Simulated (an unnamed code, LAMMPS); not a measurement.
**Glassy 29TiO2-71Al2O3 (mol %) (137 atoms): cheaper and dearer calculations compared**

Aim: see how far forces, energy, pressure and gap of glassy 29TiO2-71Al2O3 (mol %) (137 atoms) move when the settings change, and what each change costs. A setting counts as converged where the r.m.s. difference of forces stays under 1 % of the r.m.s. force.

Method: Kohn-Sham DFT, PBE, PAW (set soft_2), plane waves, in the unnamed code.

## 1. Starting point

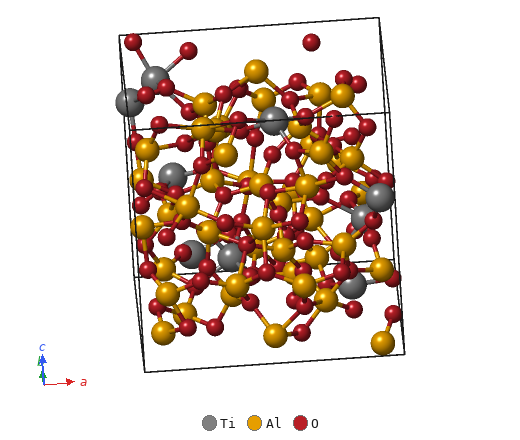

The starting structure, seen slightly off an axis (titanium grey, aluminium orange, oxygen red). Bonds to atoms that aren't drawn are left out. Some periodic images of atoms are drawn too.

The cell holds 137 atoms: 9 Ti, 44 Al and 84 O. Its edges and angles: a = 11.331 Å, b = 11.331 Å, c = 11.331 Å, α = 90.0°, β = 90.0°, γ = 90.0°. 137 atoms (9 Ti, 44 Al, 84 O) placed at random at 3.12 g/cm³, melted at 4000 K for 10 ps at fixed volume with the Morse and Coulomb pair potential with partial charges (Pedone, Malavasi, Menziani, Cormack and Segre, J. Phys. Chem. B 110, 11780 (2006)). Quenched from 4000 K to 300 K at 100 K/ps and fixed volume, held 10 ps at zero pressure.

What the set-up can't give: The quench rate of 100 K/ps far exceeds what a furnace or splat quench reaches, so expect more defects and frozen-in strain than in a real sample. The starting topology of bonds comes from the classical model, and needn't be the one that DFT or experiment would give. Only the Γ point is sampled in the main run, in a cell whose shortest periodic width is 11 Å.

## 2. How the cell was made

A classical potential makes the cell, at a small fraction of what the same run would cost in DFT.

This step: classical MD, Morse and Coulomb pair potential with partial charges (Pedone, Malavasi, Menziani, Cormack and Segre, J. Phys. Chem. B 110, 11780 (2006)) (LAMMPS 22 Jul 2025 - Update 4).

in.lmp reads:

```
# melt-quench of Ti9Al44O84
units metal
atom_style charge
boundary p p p
region box block 0 11.6433 0 11.6433 0 11.6433
create_box 3 box
mass 1 47.8670   # Ti
mass 2 26.9815   # Al
mass 3 15.9990   # O
create_atoms 1 random 9 154481 NULL overlap 1.5 maxtry 2000
create_atoms 2 random 44 154488 NULL overlap 1.5 maxtry 2000
create_atoms 3 random 84 154495 NULL overlap 1.5 maxtry 2000
pair_style hybrid/overlay pedone 5.5 coul/long 8.0
pair_coeff * * coul/long
pair_coeff 1 3 pedone 0.024235 2.254703 2.708943 1   # Ti-O
pair_coeff 2 3 pedone 0.361581 1.900442 2.164818 0.9   # Al-O
pair_coeff 3 3 pedone 0.042395 1.379316 3.618701 22   # O-O
set type 1 charge 2.4
set type 2 charge 1.8
set type 3 charge -1.2
kspace_style pppm 1.0e-4
neigh_modify delay 0 every 1 check yes
thermo_style custom step time temp pe press density
thermo_modify norm yes
timestep 0.002
thermo 100
min_style cg
minimize 1e-4 1e-4 200 2000
reset_timestep 0
velocity all create 4000 154482 mom yes dist gaussian
fix lim all nve/limit 0.05
fix lan all langevin 4000 4000 0.2 154483 zero yes
thermo 500
run 1000 post no
# [... 7 lines left out ...]
fix md all nvt temp 4000 300 0.2
run 18500 post no
unfix md
thermo 1666
fix md all npt temp 300 300 0.2 iso 0 0 2
run 5000 post no
unfix md
write_dump all custom glass.dump id type xs ys zs modify sort id
```

The run is started by

```bash
lmp -in in.lmp -log none -nocite
```

Numbers of over 12 decimals in the logs are rounded to 6 here.

Log:

```text
LAMMPS (22 Jul 2025 - Update 4)
Created orthogonal box = (0 0 0) to (11.6433 11.6433 11.6433)
Created 9 atoms
Created 44 atoms
Created 84 atoms
PPPM initialization ...
  G vector (1/distance) = 0.37625648
  grid = 12 12 12
  estimated relative force accuracy = 7.859375e-05
   Step          Time           Temp          PotEng         Press         Density
         0   0              0             -2.6549294      907082.73      3.1159603
        77   0.154          0             -13.812769     -26995.457      3.1159603
Minimization stats:
  Stopping criterion = energy tolerance
[... 17 lines left out ...]
[... 1 line left out ...]
   Step          Time           Temp          PotEng         Press         Density
[... 12 lines left out ...]
   Step          Time           Temp          PotEng         Press         Density
[... 1 line left out ...]
     24990   49.98          267.14832     -13.916418     -3923.3621      3.3743086
     26656   53.312         317.49036     -13.918893     -10065.832      3.3859321
     28322   56.644         307.87116     -13.915791      598.05057      3.39406
     29500   59             267.85404     -13.912858     -8927.0884      3.3811084
```

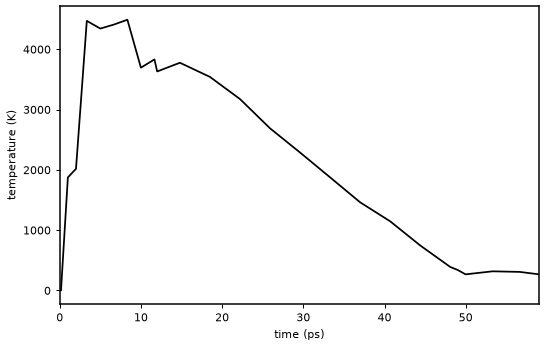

Temperature, plotted against time.

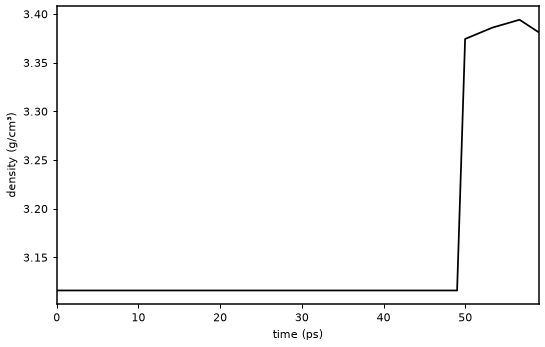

Density, plotted against time.

## 3. Plane-wave single point

This run is the reference for what follows, at a cutoff of 420 eV.

input.yaml reads:

```yaml
crystal:
  lattice:
    - [11.33062, 0.0, 0.0]
    - [0.0, 11.33062, 0.0]
    - [0.0, 0.0, 11.33062]
  atoms:
    - { symbol: Ti, position: [0.17107, 0.92915, 0.43017] }
    - { symbol: Ti, position: [0.82775, 0.66398, 0.03983] }
    - { symbol: Ti, position: [0.37312, 0.63028, 0.19924] }
    - { symbol: Ti, position: [0.22631, 0.96191, 0.09328] }
    - { symbol: Ti, position: [0.12655, 0.8974, 0.84465] }
    - { symbol: Ti, position: [0.9439, 0.03881, 0.63696] }
    - { symbol: Ti, position: [0.56061, 0.28162, 0.88627] }
    - { symbol: Ti, position: [0.89269, 0.59922, 0.33359] }
    - { symbol: Ti, position: [0.01922, 0.63494, 0.86387] }
    - { symbol: Al, position: [0.56906, 0.56757, 0.43521] }
    - { symbol: Al, position: [0.28665, 0.33543, 0.42642] }
    - { symbol: Al, position: [0.70373, 0.91852, 0.0632] }
    - { symbol: Al, position: [0.4903, 0.11952, 0.51142] }
    - { symbol: Al, position: [0.20627, 0.13998, 0.61403] }
    - { symbol: Al, position: [0.91982, 0.01371, 0.04707] }
    - { symbol: Al, position: [0.10907, 0.11348, 0.2705] }
    - { symbol: Al, position: [0.36267, 0.04883, 0.85192] }
    - { symbol: Al, position: [0.68814, 0.73842, 0.29301] }
    - { symbol: Al, position: [0.17645, 0.46291, 0.04394] }
    - { symbol: Al, position: [0.93803, 0.32588, 0.2276] }
    - { symbol: Al, position: [0.79762, 0.1637, 0.40465] }
    - { symbol: Al, position: [0.56541, 0.30409, 0.3449] }
    - { symbol: Al, position: [0.89397, 0.91357, 0.31602] }
    - { symbol: Al, position: [0.08513, 0.22915, 0.06598] }
    - { symbol: Al, position: [0.37694, 0.10039, 0.29136] }
    - { symbol: Al, position: [0.71637, 0.25615, 0.14495] }
    - { symbol: Al, position: [0.31535, 0.57345, 0.54368] }
    - { symbol: Al, position: [0.4712, 0.8581, 0.14853] }
    - { symbol: Al, position: [0.1104, 0.6922, 0.14591] }
    - { symbol: Al, position: [0.51173, 0.10875, 0.07073] }
    - { symbol: Al, position: [0.83106, 0.39671, 0.92526] }
    - { symbol: Al, position: [0.7524, 0.76921, 0.791] }
    [... 99 atom lines left out ...]
    - { symbol: O, position: [0.37905, 0.56803, 0.89798] }
    - { symbol: O, position: [0.81356, 0.07117, 0.72134] }
    - { symbol: O, position: [0.779, 0.01573, 0.34959] }
    - { symbol: O, position: [0.42615, 0.24229, 0.40026] }
    - { symbol: O, position: [0.62937, 0.82757, 0.41755] }
    - { symbol: O, position: [0.61568, 0.23868, 0.02465] }
kpoints:
  mp_grid: { grid: [1, 1, 1] }
hamiltonian:
  xc: pbe
scf:
  occupations: { method: fixed }
output:
  forces: true
  stress: true
  populations: true
  dos:
    method: { smearing: { sigma: 0.08 } }
    de: 0.1
    projected: { site_lists: { Al: [Al], O: [O], Ti: [Ti] } }
  eigenvalues: true
  write_density: true
  write_potential: true
  volumetric_format: npy
  elf: true
```

The run is started by

```bash
dft run input.yaml --threads 8 --pin off --max-ram 15872MiB --backend cpu --events-out ev --progress --plain --runs-dir out
```

Log:

```text
Engine: dft, aarch64-unknown-linux-gnu
Pseudopotentials: kind: paw
Pseudopotential: Ti, paw, valence charge 12, recommended cutoff 420 eV (normal), Ti.paw
Pseudopotential: Al, paw, valence charge 3, recommended cutoff 420 eV (normal), Al.paw
Pseudopotential: O, paw, valence charge 6, recommended cutoff 420 eV (normal), O.paw
[... 5 lines on functional and potentials left out ...]
Crystal: 137 atoms, lattice volume = 1454.658 Å³
Basis set: ecut = 420 eV, 28425 PW (Γ), exchange–correlation on 160×160×160 points (8 copies of the dense FFT grid, shifted against one another)
Bands: 509, of which v1, the nominal top of the filled ones, is band 372 counted from 1 (371 counted from 0)
Symmetry: 1 space group operations
Space group: P1 (ITA 1), of the structure as read, at distance tolerance 1.1e-4 Å
k-points: 1
[... 7 lines on functional and potentials left out ...]
Initial density: superposition of atomic densities (neutral atoms: chi_scale 0, normalization atom), corrected by the library's trained network
Initial wavefunctions: pseudopotential atomic-orbital guess
Functional: x = pbe(κ = 0.804, μ = 0.219515), c = pbe(β = 0.066725)
SCF iter   1: F=—  HF=-93981.294749 eV  |F-HF|=—  |Δ(HF+E_count)|=         —  Δρ=3.82e-3  dr2=2.30e-1  ethr=1.77e-3  ⟨swp⟩=5.0  Hψ=1793  notcnv=0  defer=133
preconditioner: auto → Resta (q_TF=auto, 2.440 Å⁻¹)  ε∞=4.3  [insulator: Δε(μ)=2.472 eV  Ē_g=13.943 eV  n_scr=364 (ndim 8)  ℏωp=25.2 eV  f_vac=0.033  ε∞_Penn≈4.3]
SCF iter   2: F=—  HF=-93981.265350 eV  |F-HF|=—  |Δ(HF+E_count)|=   2.94e-2  Δρ=2.00e-3  dr2=4.83e-2  ethr=3.09e-5  ⟨swp⟩=3.0  Hψ=952  notcnv=0  defer=135
SCF iter   3: F=—  HF=-93981.266248 eV  |F-HF|=—  |Δ(HF+E_count)|=   8.98e-4  Δρ=1.04e-3  dr2=2.04e-2  ethr=6.49e-6  ⟨swp⟩=3.0  Hψ=751  notcnv=0  defer=135
SCF iter   4: F=—  HF=-93981.265960 eV  |F-HF|=—  |Δ(HF+E_count)|=   2.88e-4  Δρ=5.94e-4  dr2=6.65e-3  ethr=2.75e-6  ⟨swp⟩=3.0  Hψ=736  notcnv=0  defer=135
SCF iter   5: F=—  HF=-93981.265012 eV  |F-HF|=—  |Δ(HF+E_count)|=   9.47e-4  Δρ=1.98e-4  dr2=5.74e-4  ethr=8.94e-7  ⟨swp⟩=2.0  Hψ=735  notcnv=0  defer=135
SCF iter   6: F=—  HF=-93981.265070 eV  |F-HF|=—  |Δ(HF+E_count)|=   5.83e-5  Δρ=9.80e-5  dr2=1.44e-4  ethr=7.72e-8  ⟨swp⟩=2.0  Hψ=749  notcnv=0  defer=133
SCF iter   7: F=—  HF=-93981.265084 eV  |F-HF|=—  |Δ(HF+E_count)|=   1.31e-5  Δρ=4.59e-5  dr2=3.40e-5  ethr=1.94e-8  ⟨swp⟩=2.0  Hψ=748  notcnv=0  defer=133
SCF iter   8: F=—  HF=-93981.263028 eV  |F-HF|=—  |Δ(HF+E_count)|=   2.06e-3  Δρ=1.95e-5  dr2=5.86e-6  ethr=4.57e-9  ⟨swp⟩=2.0  Hψ=878  notcnv=0  defer=134
SCF iter   9: F=—  HF=-93981.263031 eV  |F-HF|=—  |Δ(HF+E_count)|=   3.14e-6  Δρ=1.01e-5  dr2=1.62e-6  ethr=7.88e-10  ⟨swp⟩=2.0  Hψ=748  notcnv=0  defer=134
SCF iter  10: F=—  HF=-93981.263031 eV  |F-HF|=—  |Δ(HF+E_count)|=   8.01e-7  Δρ=5.11e-6  dr2=4.42e-7  ethr=2.17e-10  ⟨swp⟩=2.0  Hψ=748  notcnv=0  defer=134
SCF iter  11: F=-93981.263032 eV  HF=-93981.263032 eV  |F-HF|=2.13e-8  |Δ(HF+E_count)|=   1.72e-7  Δρ=2.05e-6  dr2=6.37e-8  ethr=1.34e-11  ⟨swp⟩=18.0  Hψ=4565  notcnv=0
SCF 1 converged in 11 iterations: F = -93981.263032 eV  dr2 = 6.37e-8
  greatest PAW one-centre occupation: 0.999 electrons in one spin orbital (limit 2), on the Ti atom at site 5 (counted from 0), in its partial waves of l = 0
SCF converged after 11 iterations
Free energy (F): -93981.263032 eV
Harris-Foulkes:  -93981.263032 eV  (|F-HF|=2.13e-8)
Internal energy: -93981.263032 eV  (E = F + TS)
E sigma→0 (E₀):  -93981.263032 eV
Fermi energy:    6.396741 eV
--- Per-component energies (eV) ---
  E_band       = -2684.905771
  E_kinetic    = 18598.381578
  E_local      = -46699.305476  (includes V_loc(G=0)·N_el)
  E_nonlocal   = 4504.018626
  E_hartree    = 18040.115581
  E_xc         = -8936.210903
  E_vxc        = -10428.203627  (∫ρ·V_xc dr)
  E_paw        = -43316.920284  (= ΣΔE_a)
  E_vpaw       = -4740.236911  (= ΣTr[D̂ρ^β])
  E_aug_tail   = 0.212591  (compensation charges beyond the density's cutoff)
  E_ewald      = -36171.554744
  E_smearing   = -0.000000  (= −TS)
  E_closure    = 0.000000  (closes the sum)
  Σ components = -93981.263032   (vs F -93981.263032, Δ=0.00e0)
--- Forces (eV/Å), atoms counted from 1 ---
  atom   1  Ti     0.17807907     1.08728773    -0.66933618
  atom   2  Ti    -0.74623971     1.03316112     0.18612342
  atom   3  Ti    -0.12411416    -0.73305564     1.22604464
  atom   4  Ti    -1.32573252    -0.15134574    -1.37856721
  atom   5  Ti     0.54970020    -0.85882400     0.43153554
  atom   6  Ti     0.26992515    -0.03028152    -3.03758424
  atom   7  Ti     1.41276599    -0.05427789    -0.56056555
  atom   8  Ti    -1.55769562     0.03539783    -1.36020214
  atom   9  Ti     0.09553281     0.07630514     2.19553298
  atom  10  Al     3.11931358     1.15607890    -1.71099077
  atom  11  Al     1.73536498    -1.02746397    -1.11373223
  atom  12  Al    -0.70482196     1.47654194     2.91433175
  atom  13  Al     0.47577289    -0.04830149    -1.49707968
  atom  14  Al     0.28808595    -0.06280715     1.40289248
[...]
atom 136  O     -1.53806136     0.42379240    -0.25143061
  atom 137  O     -0.52938705    -0.36018441     1.04266173
  max |Σ_I F_I| component: 1.64e-4 eV/Å
--- Stress (GPa, compression-positive) ---
        9.465942      -0.981174      -0.519683
       -0.981170      10.953135       1.175917
       -0.519681       1.175917      12.135306
  P = ⅓ Tr σ = 10.8515 GPa (108.515 kbar)
--- Band table (eV) ---
  k-point 0: bands = ["-50.8456", "-50.5984", "-50.5161", "-50.3420", [... 493 levels ...], "16.4706", "16.5080", "16.5596", "16.6346", "16.6495", "16.7032", "16.7342", "16.7742", "16.7920", "16.8757", "16.9296", "16.9378"]
--- Löwdin populations: 137 sites ---
  site symbol       q [e]
     0     Ti     10.5635
     1     Ti     10.5999
     2     Ti     10.4986
[...]
136      O      6.6568
  spilling = 0.007051 (of n_electrons = 744.000000)
```

Elapsed: 46 s, on 8 threads of Arm Neoverse N1, shared host; peak memory 2.2 GiB.

In the SCF lines HF is the Harris–Foulkes energy and dr2 the Hartree energy of the density residual, in eV; the loop may stop once dr2 is under the threshold and the program's other checks hold. Hψ counts applications of the Hamiltonian.

The run gave:

- free energy: -93981.2630 eV
- free energy per atom: -685.9946 eV/atom
- SCF cycles: 11
- pressure: 10.85 GPa
- r.m.s. force component: 1.056 eV/Å
- longest force: 4.418 eV/Å
- Fermi energy: 6.397 eV
- gap (highest filled to lowest empty level): 2.22 eV
- spilling of the projection: 0.007051

The r.m.s. force component of 1.1 eV/Å and the pressure of 11 GPa set the scale for the differences below.

## 4. K-mesh 2×2×2

A denser mesh tests the sampling of the Brillouin zone.

input.yaml, the sections that differ from step 3:

```yaml
kpoints:
  mp_grid: { grid: [2, 2, 2] }
output:
  forces: true
  stress: true
  populations: true
  dos:
    method: { smearing: { sigma: 0.1 } }
    de: 0.1
    projected: { site_lists: { Al: [Al], O: [O], Ti: [Ti] } }
  eigenvalues: true
# crystal, hamiltonian, scf: as in step 3
```

Log:

```text
[...]
Crystal: 137 atoms, lattice volume = 1454.658 Å³
Basis set: ecut = 420 eV, 28425 PW (Γ), exchange–correlation on 160×160×160 points (8 copies of the dense FFT grid, shifted against one another)
Bands: 509, of which v1, the nominal top of the filled ones, is band 372 counted from 1 (371 counted from 0)
Symmetry: 1 space group operations
[...]
k-points: 8
[...]
SCF iter   1: F=—  HF=-93981.387713 eV  |F-HF|=—  |Δ(HF+E_count)|=         —  Δρ=3.81e-3  dr2=2.27e-1  ethr=1.77e-3  ⟨swp⟩=5.0  Hψ=14345  notcnv=0  defer=1068
[...]
SCF iter  10: F=—  HF=-93981.356015 eV  |F-HF|=—  |Δ(HF+E_count)|=   7.77e-7  Δρ=5.03e-6  dr2=4.29e-7  ethr=2.13e-10  ⟨swp⟩=2.0  Hψ=5920  notcnv=0  defer=1064
SCF iter  11: F=-93981.356016 eV  HF=-93981.356016 eV  |F-HF|=2.18e-8  |Δ(HF+E_count)|=   1.68e-7  Δρ=2.02e-6  dr2=6.14e-8  ethr=1.34e-11  ⟨swp⟩=13.8  Hψ=26042  notcnv=0
SCF 1 converged in 11 iterations: F = -93981.356016 eV  dr2 = 6.14e-8
[...]
SCF converged after 11 iterations
Free energy (F): -93981.356016 eV
[...]
Internal energy: -93981.356016 eV  (E = F + TS)
E sigma→0 (E₀):  -93981.356016 eV
Fermi energy:    6.398197 eV
[...]
Σ components = -93981.356016   (vs F -93981.356016, Δ=0.00e0)
--- Forces (eV/Å), atoms counted from 1 ---
  atom   1  Ti     0.17381141     1.08415851    -0.67304056
  atom   2  Ti    -0.73926333     1.03685125     0.18722583
  atom   3  Ti    -0.12768444    -0.73828745     1.22440215
  atom   4  Ti    -1.33699853    -0.15891840    -1.36993213
[...]
atom 137  O     -0.52309254    -0.35842409     1.04063753
  max |Σ_I F_I| component: 1.62e-4 eV/Å
--- Stress (GPa, compression-positive) ---
        9.472694      -0.987412      -0.517557
       -0.987408      10.957526       1.174130
       -0.517555       1.174130      12.148447
  P = ⅓ Tr σ = 10.8596 GPa (108.596 kbar)
--- Band table (eV; the first three rows and the last of 8) ---
[...]
--- Löwdin populations: 137 sites ---
  site symbol       q [e]
     0     Ti     10.5626
     1     Ti     10.5995
     2     Ti     10.4975
[...]
136      O      6.6571
  spilling = 0.007050 (of n_electrons = 744.000000)
```

Elapsed: 8 min, on 8 threads; peak memory 12 GiB.

The program notes that it cut back its work space to fit the memory limit.

Forces differ from the reference by 3.9 meV/Å r.m.s., 0.37 % of their size, within a tolerance of 1 %; the energy by -0.68 meV/atom. It took 8 min and 11 cycles; the reference's time can't be set against it, since the two runs asked for unlike analyses.

[end of part 1 of 4]

[Logs are printed without paths, hosts, clocks, repeated set-up lines and the standing remarks that a program may print on its own settings, such as how far it seeks lower states.]

[Hosts, paths, dates, database ids (printed as entryN), source tags and the programs' standing remarks are cut or masked in the printed files.]
